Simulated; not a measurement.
# What the image correction does: Br_i in Li₆MgBr₈

A Br interstitial, placed in a void with 6 neighbours (Br_i) in Li₆MgBr₈ (Fm3̄m), in a supercell of 60 atoms. The energies are PBEsol results of an electronic-structure code. The same total energies are turned into formation energies twice: with the image charges screened by the host's static dielectric constant, and with no image correction.

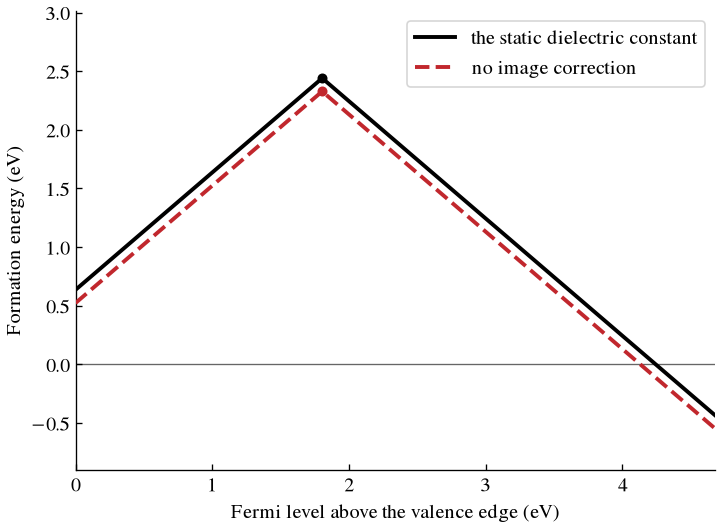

```
charge state  static dielectric constant (eV)  no image correction (eV)  difference (eV)
          +1                             0.64                      0.52            −0.11
           0                             3.01                      3.01             0.00
          −1                             4.24                      4.13            −0.11
```

A very large dielectric constant was given, which removes the image correction; the state −1 shifts down by 0.11 eV, while the neutral one stays. ε(+1/−1) moves from 1.80 to 1.80 eV above the valence edge. Energies are for the Fermi level at the valence edge, with pure elements as references.

Unless a measurement is named, the values are calculated.

Wall times in the study that this comes from, which may hold more runs than are used here, all on 4 threads of Arm Neoverse V2, shared host:

| run | level | formula | atoms | charge | k-mesh | cutoff | runs | wall time |
| --- | --- | --- | --- | --- | --- | --- | --- | --- |
| relaxation of atoms | PBEsol | Li24Mg4Br33 | 61 | -1 | 1×1×1 | 420 eV | 1 | 1.9 min |
| relaxation of atoms | PBEsol, spin-polarised | Li24Mg4Br33 | 61 | 0 | 1×1×1 | 420 eV | 1 | 2.7 min |
| relaxation of atoms | PBEsol | Li24Mg4Br33 | 61 | +1 | 1×1×1 | 420 eV | 1 | 4 min |
| relaxation of atoms | PBEsol, spin-polarised | Li24Mg4Br33 | 61 | +1 | 1×1×1 | 420 eV | 1 | 3.4 min |
| relaxation of atoms | PBEsol | Li6MgBr8 | 60 | 0 | 1×1×1 | 420 eV | 1 | 12 s |
| SCF and bands | PBEsol | Li6MgBr8 | 15 | 0 | 5×5×5 | 420 eV | 2 | 14 s each |
| SCF, from a saved state | PBEsol | Li24Mg4Br33 | 61 | -1 | 2×2×2 | 420 eV | 1 | 76 s |
| SCF, from a saved state | PBEsol, spin-polarised | Li24Mg4Br33 | 61 | 0 | 2×2×2 | 420 eV | 3 | 2.4 to 3 min each |
| SCF and fields at the nuclei, from a saved state | PBEsol, spin-polarised | Li24Mg4Br33 | 61 | 0 | 2×2×2 | 420 eV | 1 | 3.2 min |
| SCF, from a saved state | PBEsol | Li24Mg4Br33 | 61 | +1 | 2×2×2 | 420 eV | 1 | 81 s |
| SCF and fields at the nuclei, from a saved state | PBEsol, spin-polarised | Li24Mg4Br33 | 61 | +1 | 2×2×2 | 420 eV | 1 | 3.1 min |
| SCF | PBEsol | Li6MgBr8 | 60 | 0 | 2×2×2 | 420 eV | 1 | 11 s |
| place-levels (post-processing) | PBEsol | Li24Mg4Br33 | 61 | 0 | – | – | 1 | 0.43 s |
| place-levels (post-processing) (altered settings) | PBEsol | Li24Mg4Br33 | 61 | 0 | – | – | 1 | 0.4 s |

Each time is that of one step. Some steps read the files of earlier runs, which need not all be listed here.
